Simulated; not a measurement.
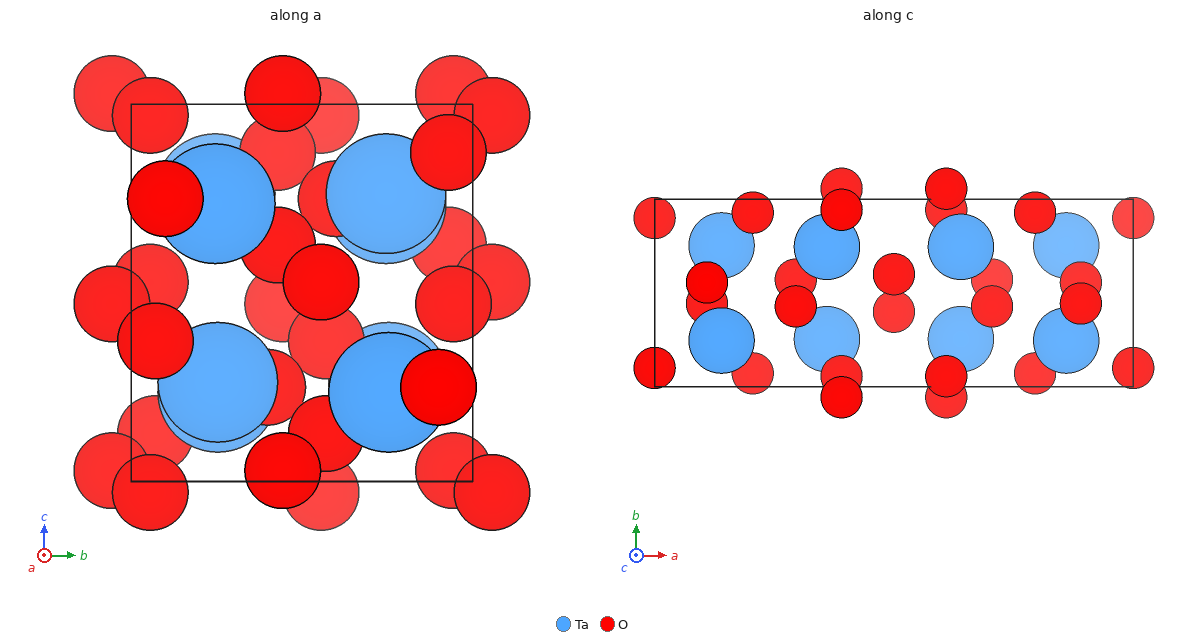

A spheres-only rendering, viewed along the a axis and along the c axis. The wireframe shows the conventional unit cell.

Ta2O5, space group C2/c (No. 15), a = 12.79 Å, b = 4.85 Å, c = 5.53 Å, α = 90.00°, β = 104.26°, γ = 90.00°.

Electronic-structure method: DFT r2SCAN, scalar-relativistic, plane waves, PAW. Parameters: a kinetic-energy cutoff of 500 eV, k-points about 0.29 Å⁻¹ apart, Gaussian smearing of 0.02 eV, no spin polarisation.

**Classify it as metallic or gapped, with the value.**

An insulator at this level, with a gap of 3.73 eV on the k-mesh (the true edges may lie between mesh points, so the gap can be somewhat smaller).

The initial geometry was a measured structure from the Crystallography Open Database. The atoms were relaxed in a fixed cell with the program, DFT r2SCAN, scalar-relativistic, plane waves, PAW.

Run time: the r2SCAN relaxation behind this (14 atoms in its input) took 4.6 min of wall time on 4 threads of Intel Xeon at 2.5 GHz (Skylake/Cascade Lake), with a peak memory of 1.4 GiB. The host was shared with other jobs. The program was a development build.
